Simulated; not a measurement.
**GaGeH (singlet): PBE, BLYP, r2SCAN, B97M-V, PBE0, B3LYP, wB97M-V, B2PLYP over vertical spin and charge gaps, def2-QZVPP**

Aim: run GaGeH (singlet) with these functionals over vertical spin and charge gaps, and hold them against the top wave-function level at the same points.

Program: an electronic-structure code, Gaussian basis. Level of theory: def2-QZVPP, all electrons in the functionals, frozen cores in the correlation of double hybrids and RPA. These are calculated values, not measurements.

To be run: PBE, BLYP, r2SCAN, B97M-V, PBE0, B3LYP, wB97M-V, B2PLYP, at charge 0, singlet; charge 1, doublet.

4 further runs of the same task are left out: 4 set aside as unsound or not needed.

### Step 1. The geometry

The geometry is a PBE0/def2-TZVP stationary point (not a proven minimum). No spin-orbit coupling is included. The filled d shell of Ge, Ga may be among the frozen orbitals whatever the setting's name suggests; the logs give the count.

3 atoms, charge 0, spin multiplicity 1.

Atoms are counted from 1 here; the program's logs count them from 0.

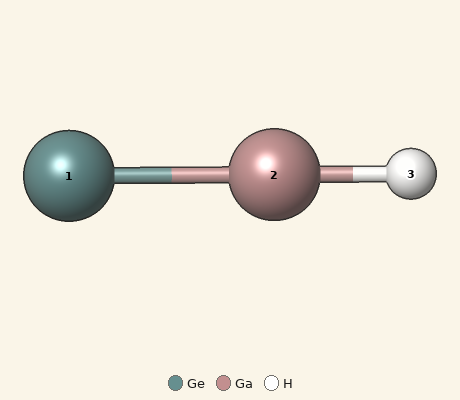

The geometry (germanium teal, gallium pink, hydrogen white); atoms are numbered from 1 in the order of the file.

No dispersion term is added; B97M-V, wB97M-V hold VV10 nonlocal correlation. B3LYP takes the VWN-RPA correlation.

The geometry shown and the zero of energy belong to the point charge 0, singlet. The yardstick, RCCSD(T), and other wave-function levels (R restricted, U unrestricted, valence and pair active spaces) come from earlier runs.

### Step 2. PBE, charge 0, singlet

Input file in.yaml:

```yaml
crystal:
  periodic: [false, false, false]
  atoms:
    - {symbol: Ge, position_ang: [0.000000, 0.000000, 2.104767]}
    - {symbol: Ga, position_ang: [0.000000, 0.000000, -0.264333]}
    - {symbol: H, position_ang: [0.000000, 0.000000, -1.840433]}
basis:
  gaussian: {orbitals: "def2-QZVPP.json"}
magnetization: {spin_polarized: true, initial_magnetization: 0}
hamiltonian: {xc: {name: PBE}}
output: {orbitals: {seedname: orbitals}}
```

On the command line:

```console
dft run in.yaml --threads 1 --pin off --events-out ev --progress --plain --max-ram 2393MiB
```

Log:

```text
Functional definition: PBE
  name "PBE"
  cite "Perdew, Burke & Ernzerhof, Phys. Rev. Lett. 77, 3865 (1996) doi:10.1103/PhysRevLett.77.3865"
  parent pbe
  parameter kappa = 0.804
  parameter beta = 0.06672455060314922
  exchange = pbe_x(kappa = kappa, mu = beta*pi^2/3)
  correlation = pbe_c(beta = beta)
1076 factors; their error is unknown
mean field evaluation 1: about -108895.0484 eV, gradient 2.5e1 eV
mean field evaluation 2: about -108894.0462 eV, gradient 3.9e1 eV
mean field evaluation 4: about -108896.2659 eV, gradient 4.9e0 eV
mean field evaluation 8: about -108896.3748 eV, gradient 2.9e0 eV
mean field evaluation 16: about -108897.0257 eV, gradient 3.2e-3 eV
mean field evaluation 32: about -108896.5969 eV, gradient 3.0e0 eV
mean field evaluation 64: about -108894.9108 eV, gradient 7.5e-5 eV
mean field evaluation 96: about -108896.4012 eV, gradient 1.1e-1 eV
mean field -108897.01339244 eV, -4001.8914291256 hartree, gradient 1.6e-5 eV, S^2 1.005560; 9 other end points of the search recorded, 0 dependent functions left out
reference -108897.01343109 eV, -4001.8914305459 hartree; 32, 32 occupied and 176, 176 virtual orbitals, 1076 factors
Total energy: -108897.01343109 eV, -4001.8914305459 hartree
```

Run time: 23 s. Hardware: 1 thread of Intel Xeon 6975P-C, shared host; peak memory 0.55 GiB.

From the report: ⟨S²⟩ of the determinant 1.006 (pure singlet: 0.00). The determinant is far from a pure spin state, so its energy mixes those of several spin states (harmless only where they are near-degenerate, as at dissociation).

### Step 3. PBE, charge 1, doublet

in.yaml: that of step 2 with these lines changed.

```diff
@@ -8,3 +8,4 @@
   gaussian: {orbitals: "def2-QZVPP.json"}
-magnetization: {spin_polarized: true, initial_magnetization: 0}
+total_charge: 1
+magnetization: {spin_polarized: true, initial_magnetization: 1}
 hamiltonian: {xc: {name: PBE}}
```

Launched as before.

Log:

```text
Functional definition: PBE
  name "PBE"
  cite "Perdew, Burke & Ernzerhof, Phys. Rev. Lett. 77, 3865 (1996) doi:10.1103/PhysRevLett.77.3865"
  parent pbe
  parameter kappa = 0.804
  parameter beta = 0.06672455060314922
  exchange = pbe_x(kappa = kappa, mu = beta*pi^2/3)
  correlation = pbe_c(beta = beta)
1076 factors; their error is unknown
mean field evaluation 1: about -108888.3549 eV, gradient 1.9e1 eV
mean field evaluation 2: about -108888.5409 eV, gradient 2.4e1 eV
mean field evaluation 4: about -108889.5674 eV, gradient 8.2e-1 eV
mean field evaluation 8: about -108889.5531 eV, gradient 5.6e-2 eV
mean field evaluation 16: about -108889.4664 eV, gradient 3.6e0 eV
mean field evaluation 32: about -108887.9906 eV, gradient 6.3e-5 eV
mean field evaluation 64: about -108889.5531 eV, gradient 2.3e-5 eV
mean field -108889.55312322 eV, -4001.6172692885 hartree, gradient 2.3e-5 eV, S^2 0.752454; 8 other end points of the search recorded, 0 dependent functions left out
reference -108889.55316807 eV, -4001.6172709363 hartree; 32, 31 occupied and 176, 177 virtual orbitals, 1076 factors
Total energy: -108889.55316807 eV, -4001.6172709363 hartree
```

Run time: 14 s. Hardware: 1 thread of Intel Xeon 6975P-C, shared host; peak memory 0.55 GiB.

From the report: ⟨S²⟩ of the determinant 0.752 (pure doublet: 0.75).

From charge 0, singlet: +7.460 eV.

### Step 4. BLYP, charge 0, singlet

in.yaml: that of step 3 with these lines changed.

```diff
@@ -8,5 +8,3 @@
   gaussian: {orbitals: "def2-QZVPP.json"}
-total_charge: 1
-magnetization: {spin_polarized: true, initial_magnetization: 1}
-hamiltonian: {xc: {name: PBE}}
-output: {orbitals: {seedname: orbitals}}
+magnetization: {spin_polarized: true, initial_magnetization: 0}
+hamiltonian: {xc: {name: BLYP}}
```

The command is unchanged.

Log:

```text
Functional definition: BLYP
  name "BLYP"
  cite "Becke, Phys. Rev. A 38, 3098 (1988) doi:10.1103/PhysRevA.38.3098"
  cite "Lee, Yang & Parr, Phys. Rev. B 37, 785 (1988) doi:10.1103/PhysRevB.37.785"
  parameter beta = 0.0042
  parameter a = 0.04918
  parameter b = 0.132
  parameter c = 0.2533
  parameter d = 0.349
  exchange = b88_x(beta = beta)
  correlation = lyp_c(a = a, b = b, c = c, d = d)
1076 factors; their error is unknown
mean field evaluation 1: about -108915.1947 eV, gradient 2.7e1 eV
mean field evaluation 2: about -108914.0448 eV, gradient 4.2e1 eV
mean field evaluation 4: about -108916.5686 eV, gradient 5.2e0 eV
mean field evaluation 8: about -108916.7131 eV, gradient 3.0e0 eV
mean field evaluation 16: about -108917.3076 eV, gradient 2.9e-3 eV
mean field evaluation 32: about -108916.7756 eV, gradient 3.4e0 eV
mean field evaluation 64: about -108914.8980 eV, gradient 5.9e0 eV
mean field evaluation 96: about -108916.7455 eV, gradient 1.4e-3 eV
mean field -108917.29526003 eV, -4002.6367740119 hartree, gradient 2.5e-5 eV, S^2 1.003551; 9 other end points of the search recorded, 0 dependent functions left out
reference -108917.29552798 eV, -4002.6367838588 hartree; 32, 32 occupied and 176, 176 virtual orbitals, 1076 factors
Total energy: -108917.29552798 eV, -4002.6367838588 hartree
```

Run time: 24 s. Hardware: 1 thread of Intel Xeon 6975P-C, shared host; peak memory 0.55 GiB.

From the report: ⟨S²⟩ of the determinant 1.004 (pure singlet: 0.00). The determinant is far from a pure spin state, so its energy mixes those of several spin states (harmless only where they are near-degenerate, as at dissociation).

### Step 5. BLYP, charge 1, doublet

in.yaml: that of step 4 with these lines changed.

```diff
@@ -8,3 +8,4 @@
   gaussian: {orbitals: "def2-QZVPP.json"}
-magnetization: {spin_polarized: true, initial_magnetization: 0}
+total_charge: 1
+magnetization: {spin_polarized: true, initial_magnetization: 1}
 hamiltonian: {xc: {name: BLYP}}
```

Same command.

Log:

```text
Functional definition: BLYP
  name "BLYP"
  cite "Becke, Phys. Rev. A 38, 3098 (1988) doi:10.1103/PhysRevA.38.3098"
  cite "Lee, Yang & Parr, Phys. Rev. B 37, 785 (1988) doi:10.1103/PhysRevB.37.785"
  parameter beta = 0.0042
  parameter a = 0.04918
  parameter b = 0.132
  parameter c = 0.2533
  parameter d = 0.349
  exchange = b88_x(beta = beta)
  correlation = lyp_c(a = a, b = b, c = c, d = d)
1076 factors; their error is unknown
mean field evaluation 1: about -108908.5994 eV, gradient 2.1e1 eV
mean field evaluation 2: about -108908.7448 eV, gradient 2.7e1 eV
mean field evaluation 4: about -108909.9927 eV, gradient 8.0e-1 eV
mean field evaluation 8: about -108909.9906 eV, gradient 3.2e-2 eV
mean field evaluation 16: about -108909.9782 eV, gradient 9.7e-6 eV
mean field evaluation 32: about -108908.3505 eV, gradient 9.3e-6 eV
mean field evaluation 64: about -108908.0195 eV, gradient 6.7e0 eV
mean field -108909.97823344 eV, -4002.3678782444 hartree, gradient 9.7e-6 eV, S^2 0.751613; 10 other end points of the search recorded, 0 dependent functions left out
reference -108909.97852659 eV, -4002.3678890173 hartree; 32, 31 occupied and 176, 177 virtual orbitals, 1076 factors
Total energy: -108909.97852659 eV, -4002.3678890173 hartree
```

Run time: 21 s. Hardware: 1 thread of Intel Xeon 6975P-C, shared host; peak memory 0.55 GiB.

From the report: ⟨S²⟩ of the determinant 0.752 (pure doublet: 0.75).

From charge 0, singlet: +7.317 eV.

### Step 6. r2SCAN, charge 0, singlet

in.yaml: that of step 5 with these lines changed.

```diff
@@ -8,4 +8,3 @@
   gaussian: {orbitals: "def2-QZVPP.json"}
-total_charge: 1
-magnetization: {spin_polarized: true, initial_magnetization: 1}
-hamiltonian: {xc: {name: BLYP}}
+magnetization: {spin_polarized: true, initial_magnetization: 0}
+hamiltonian: {xc: {name: r2SCAN}}
```

Launched as before.

Log:

```text
Functional definition: r2SCAN
  name "r2SCAN"
  cite "Furness, Kaplan, Ning, Perdew & Sun, J. Phys. Chem. Lett. 11, 8208 (2020) doi:10.1021/acs.jpclett.0c02405"
  cite "Furness, Kaplan, Ning, Perdew & Sun, J. Phys. Chem. Lett. 11, 9248 (2020) doi:10.1021/acs.jpclett.0c03077"
  parent r2scan
  parameter k0 = 0.174
  parameter k1 = 0.065
  parameter a1 = 4.9479
  exchange = r2scan_x(k0 = k0, k1 = k1, a1 = a1)
  correlation = r2scan_c
1076 factors; their error is unknown
mean field evaluation 1: about -108911.0820 eV, gradient 1.9e1 eV
mean field evaluation 2: about -108910.5468 eV, gradient 2.8e1 eV
mean field evaluation 4: about -108911.8539 eV, gradient 4.1e0 eV
mean field evaluation 8: about -108911.9930 eV, gradient 3.1e0 eV
mean field evaluation 16: about -108912.7623 eV, gradient 1.1e-1 eV
mean field evaluation 32: about -108912.7747 eV, gradient 5.9e-2 eV
mean field evaluation 64: about -108912.7623 eV, gradient 6.3e-4 eV
mean field evaluation 96: about -108912.7622 eV, gradient 2.7e-1 eV
mean field -108912.76225966 eV, -4002.4701893207 hartree, gradient 1.7e-5 eV, S^2 1.013480; 10 other end points of the search recorded, 0 dependent functions left out
reference -108912.76227971 eV, -4002.4701900575 hartree; 32, 32 occupied and 176, 176 virtual orbitals, 1076 factors
Total energy: -108912.76227971 eV, -4002.4701900575 hartree
```

It took 50 s on 1 thread of Intel Xeon 6975P-C, shared host; peak memory 0.61 GiB.

From the report: ⟨S²⟩ of the determinant 1.013 (pure singlet: 0.00). The determinant is far from a pure spin state, so its energy mixes those of several spin states (harmless only where they are near-degenerate, as at dissociation).

### Step 7. r2SCAN, charge 1, doublet

in.yaml: that of step 6 with these lines changed.

```diff
@@ -8,3 +8,4 @@
   gaussian: {orbitals: "def2-QZVPP.json"}
-magnetization: {spin_polarized: true, initial_magnetization: 0}
+total_charge: 1
+magnetization: {spin_polarized: true, initial_magnetization: 1}
 hamiltonian: {xc: {name: r2SCAN}}
```

The command is unchanged.

Log:

```text
Functional definition: r2SCAN
  name "r2SCAN"
  cite "Furness, Kaplan, Ning, Perdew & Sun, J. Phys. Chem. Lett. 11, 8208 (2020) doi:10.1021/acs.jpclett.0c02405"
  cite "Furness, Kaplan, Ning, Perdew & Sun, J. Phys. Chem. Lett. 11, 9248 (2020) doi:10.1021/acs.jpclett.0c03077"
  parent r2scan
  parameter k0 = 0.174
  parameter k1 = 0.065
  parameter a1 = 4.9479
  exchange = r2scan_x(k0 = k0, k1 = k1, a1 = a1)
  correlation = r2scan_c
1076 factors; their error is unknown
mean field evaluation 1: about -108904.3098 eV, gradient 1.4e1 eV
mean field evaluation 2: about -108904.6960 eV, gradient 1.5e1 eV
mean field evaluation 4: about -108905.1067 eV, gradient 8.8e-1 eV
mean field evaluation 8: about -108905.0953 eV, gradient 1.5e-1 eV
mean field evaluation 16: about -108905.0954 eV, gradient 2.9e-5 eV
mean field evaluation 32: about -108905.0954 eV, gradient 3.0e-6 eV
mean field -108905.09535118 eV, -4002.1884356309 hartree, gradient 6.5e-6 eV, S^2 0.755714; 5 other end points of the search recorded, 0 dependent functions left out
reference -108905.09536995 eV, -4002.1884363207 hartree; 32, 31 occupied and 176, 177 virtual orbitals, 1076 factors
Total energy: -108905.09536995 eV, -4002.1884363207 hartree
```

Run time: 28 s. Hardware: 1 thread of Intel Xeon 6975P-C, shared host; peak memory 0.61 GiB.

From the report: ⟨S²⟩ of the determinant 0.756 (pure doublet: 0.75).

From charge 0, singlet: +7.667 eV.

### Step 8. B97M-V, charge 0, singlet

in.yaml: that of step 7 with these lines changed.

```diff
@@ -8,4 +8,3 @@
   gaussian: {orbitals: "def2-QZVPP.json"}
-total_charge: 1
-magnetization: {spin_polarized: true, initial_magnetization: 1}
-hamiltonian: {xc: {name: r2SCAN}}
+magnetization: {spin_polarized: true, initial_magnetization: 0}
+hamiltonian: {xc: {name: B97M-V}}
```

The command is unchanged.

Log:

```text
Functional definition: B97M-V
  name "B97M-V"
  cite "Mardirossian & Head-Gordon, J. Chem. Phys. 142, 074111 (2015) doi:10.1063/1.4907719"
  cite "Becke, J. Chem. Phys. 107, 8554 (1997) doi:10.1063/1.475007"
  cite "Vydrov & Van Voorhis, J. Chem. Phys. 133, 244103 (2010) doi:10.1063/1.3521275"
  # Of w^i u^j: cxij and so on, Table III.
  parameter cx00 = 1.000
  parameter cx01 = 1.308
  parameter cx02 = 1.901
  parameter cx10 = 0.416
  parameter cx11 = 3.070
  parameter css00 = 1.000
  parameter css02 = -1.855
  parameter css10 = -5.668
  parameter css32 = -20.497
  parameter css42 = -20.364
  parameter cos00 = 1.000
  parameter cos01 = 1.573
  parameter cos03 = -6.298
  parameter cos10 = 2.535
  parameter cos32 = -6.427
  parameter b = 6.0
  parameter c = 0.01
  gx(w, u) = cx00 + cx01*u + cx02*u^2 + (cx10 + cx11*u)*w
  gss(w, u) = css00 + css02*u^2 + css10*w + (css32*w^3 + css42*w^4)*u^2
  gos(w, u) = cos00 + cos01*u + cos03*u^3 + cos10*w + cos32*w^3*u^2
  exchange = spin_sum(e_x_unif_s*gx(b97_w, b97_u_x))
  correlation = spin_sum(e_c_pw_mod_same_spin*gss(b97_w, b97_u_same))
      + integral(e_c_pw_mod_opposite_spin*gos(b97_w_opposite, b97_u_opposite)) + vv10(b, c)
1076 factors; their error is unknown
mean field evaluation 1: about -108890.8809 eV, gradient 1.7e1 eV
mean field evaluation 2: about -108890.5387 eV, gradient 2.3e1 eV
mean field evaluation 4: about -108891.6936 eV, gradient 4.4e0 eV
mean field evaluation 8: about -108891.7639 eV, gradient 3.2e0 eV
mean field evaluation 16: about -108892.3563 eV, gradient 1.4e-1 eV
mean field evaluation 32: about -108892.3564 eV, gradient 1.4e-2 eV
mean field evaluation 64: about -108891.7875 eV, gradient 1.7e-1 eV
mean field evaluation 96: about -108891.8891 eV, gradient 7.5e-1 eV
mean field -108892.35643539 eV, -4001.7202891104 hartree, gradient 5.5e-5 eV, S^2 1.006762; 8 other end points of the search recorded, 0 dependent functions left out
reference -108892.35649210 eV, -4001.7202911944 hartree; 32, 32 occupied and 176, 176 virtual orbitals, 1076 factors
Total energy: -108892.35649210 eV, -4001.7202911944 hartree
```

Run time: 58 s. Hardware: 1 thread of Intel Xeon 6975P-C, shared host; peak memory 0.68 GiB.

From the report: ⟨S²⟩ of the determinant 1.007 (pure singlet: 0.00). The determinant is far from a pure spin state, so its energy mixes those of several spin states (harmless only where they are near-degenerate, as at dissociation).

### Step 9. B97M-V, charge 1, doublet

in.yaml: that of step 8 with these lines changed.

```diff
@@ -8,3 +8,4 @@
   gaussian: {orbitals: "def2-QZVPP.json"}
-magnetization: {spin_polarized: true, initial_magnetization: 0}
+total_charge: 1
+magnetization: {spin_polarized: true, initial_magnetization: 1}
 hamiltonian: {xc: {name: B97M-V}}
```

The command is unchanged.

Log:

```text
Functional definition: B97M-V
  name "B97M-V"
  cite "Mardirossian & Head-Gordon, J. Chem. Phys. 142, 074111 (2015) doi:10.1063/1.4907719"
  cite "Becke, J. Chem. Phys. 107, 8554 (1997) doi:10.1063/1.475007"
  cite "Vydrov & Van Voorhis, J. Chem. Phys. 133, 244103 (2010) doi:10.1063/1.3521275"
  # Of w^i u^j: cxij and so on, Table III.
  parameter cx00 = 1.000
  parameter cx01 = 1.308
  parameter cx02 = 1.901
  parameter cx10 = 0.416
  parameter cx11 = 3.070
  parameter css00 = 1.000
  parameter css02 = -1.855
  parameter css10 = -5.668
  parameter css32 = -20.497
  parameter css42 = -20.364
  parameter cos00 = 1.000
  parameter cos01 = 1.573
  parameter cos03 = -6.298
  parameter cos10 = 2.535
  parameter cos32 = -6.427
  parameter b = 6.0
  parameter c = 0.01
  gx(w, u) = cx00 + cx01*u + cx02*u^2 + (cx10 + cx11*u)*w
  gss(w, u) = css00 + css02*u^2 + css10*w + (css32*w^3 + css42*w^4)*u^2
  gos(w, u) = cos00 + cos01*u + cos03*u^3 + cos10*w + cos32*w^3*u^2
  exchange = spin_sum(e_x_unif_s*gx(b97_w, b97_u_x))
  correlation = spin_sum(e_c_pw_mod_same_spin*gss(b97_w, b97_u_same))
      + integral(e_c_pw_mod_opposite_spin*gos(b97_w_opposite, b97_u_opposite)) + vv10(b, c)
1076 factors; their error is unknown
mean field evaluation 1: about -108883.9612 eV, gradient 1.4e1 eV
mean field evaluation 2: about -108884.5479 eV, gradient 1.2e1 eV
mean field evaluation 4: about -108885.0029 eV, gradient 1.0e0 eV
mean field evaluation 8: about -108885.0050 eV, gradient 4.1e-2 eV
mean field evaluation 16: about -108884.9925 eV, gradient 2.2e-5 eV
mean field evaluation 32: about -108884.8821 eV, gradient 4.1e0 eV
mean field -108884.99252512 eV, -4001.4496703993 hartree, gradient 2.2e-5 eV, S^2 0.753180; 2 other end points of the search recorded, 0 dependent functions left out
reference -108884.99259072 eV, -4001.4496728102 hartree; 32, 31 occupied and 176, 177 virtual orbitals, 1076 factors
Total energy: -108884.99259072 eV, -4001.4496728102 hartree
```

Wall time 20 s (1 thread of Intel Xeon 6975P-C, shared host); peak memory 0.67 GiB.

From the report: ⟨S²⟩ of the determinant 0.753 (pure doublet: 0.75).

From charge 0, singlet: +7.364 eV.

### Step 10. PBE0, charge 0, singlet

in.yaml: that of step 9 with these lines changed.

```diff
@@ -8,4 +8,4 @@
   gaussian: {orbitals: "def2-QZVPP.json"}
-total_charge: 1
-magnetization: {spin_polarized: true, initial_magnetization: 1}
-hamiltonian: {xc: {name: B97M-V}}
+magnetization: {spin_polarized: true, initial_magnetization: 0}
+hamiltonian: {xc: {name: PBE0}}
+output: {orbitals: {seedname: orbitals}}
```

The command is unchanged.

Log:

```text
Functional definition: PBE0
  name "PBE0"
  cite "Adamo & Barone, J. Chem. Phys. 110, 6158 (1999) doi:10.1063/1.478522"
  cite "Perdew, Burke & Ernzerhof, Phys. Rev. Lett. 77, 3865 (1996) doi:10.1103/PhysRevLett.77.3865"
  parent pbe
  parameter a = 0.25
  parameter kappa = 0.804
  parameter beta = 0.06672455060314922
  exchange = (1 - a)*pbe_x(kappa = kappa, mu = beta*pi^2/3) + a*exact_x
  correlation = pbe_c(beta = beta)
1190 factors; their error is unknown
mean field evaluation 1: about -108897.7234 eV, gradient 1.5e1 eV
mean field evaluation 2: about -108897.7572 eV, gradient 1.9e1 eV
mean field evaluation 4: about -108898.2748 eV, gradient 1.1e0 eV
mean field evaluation 8: about -108898.5718 eV, gradient 2.6e-2 eV
mean field evaluation 16: about -108898.6808 eV, gradient 7.6e-1 eV
mean field evaluation 32: about -108898.2764 eV, gradient 1.0e-1 eV
mean field evaluation 64: about -108898.9521 eV, gradient 4.7e0 eV
mean field -108899.22257870 eV, -4001.9726152228 hartree, gradient 6.9e-5 eV, S^2 1.007952; 5 other end points of the search recorded, 0 dependent functions left out
reference -108899.22260814 eV, -4001.9726163051 hartree; 32, 32 occupied and 176, 176 virtual orbitals, 1190 factors
Total energy: -108899.22260814 eV, -4001.9726163051 hartree
```

It took 34 s on 1 thread of Intel Xeon 6975P-C, shared host; peak memory 0.68 GiB.

From the report: ⟨S²⟩ of the determinant 1.008 (pure singlet: 0.00). The determinant is far from a pure spin state, so its energy mixes those of several spin states (harmless only where they are near-degenerate, as at dissociation).

### Step 11. PBE0, charge 1, doublet

in.yaml: that of step 10 with these lines changed.

```diff
@@ -8,3 +8,4 @@
   gaussian: {orbitals: "def2-QZVPP.json"}
-magnetization: {spin_polarized: true, initial_magnetization: 0}
+total_charge: 1
+magnetization: {spin_polarized: true, initial_magnetization: 1}
 hamiltonian: {xc: {name: PBE0}}
```

Launched as before.

Log:

```text
Functional definition: PBE0
  name "PBE0"
  cite "Adamo & Barone, J. Chem. Phys. 110, 6158 (1999) doi:10.1063/1.478522"
  cite "Perdew, Burke & Ernzerhof, Phys. Rev. Lett. 77, 3865 (1996) doi:10.1103/PhysRevLett.77.3865"
  parent pbe
  parameter a = 0.25
  parameter kappa = 0.804
  parameter beta = 0.06672455060314922
  exchange = (1 - a)*pbe_x(kappa = kappa, mu = beta*pi^2/3) + a*exact_x
  correlation = pbe_c(beta = beta)
1190 factors; their error is unknown
mean field evaluation 1: about -108890.9224 eV, gradient 1.2e1 eV
mean field evaluation 2: about -108891.3289 eV, gradient 9.6e0 eV
mean field evaluation 4: about -108891.5062 eV, gradient 7.2e-1 eV
mean field evaluation 8: about -108891.7998 eV, gradient 4.2e-1 eV
mean field evaluation 16: about -108891.7998 eV, gradient 9.7e-5 eV
mean field -108891.79981716 eV, -4001.6998337679 hartree, gradient 3.3e-5 eV, S^2 0.753406; 1 other end points of the search recorded, 0 dependent functions left out
reference -108891.79985080 eV, -4001.6998350041 hartree; 32, 31 occupied and 176, 177 virtual orbitals, 1190 factors
Total energy: -108891.79985080 eV, -4001.6998350041 hartree
```

It took 9 s on 1 thread of Intel Xeon 6975P-C, shared host; peak memory 0.61 GiB.

From the report: ⟨S²⟩ of the determinant 0.753 (pure doublet: 0.75).

From charge 0, singlet: +7.423 eV.

(Continued in part 2 of 2.)
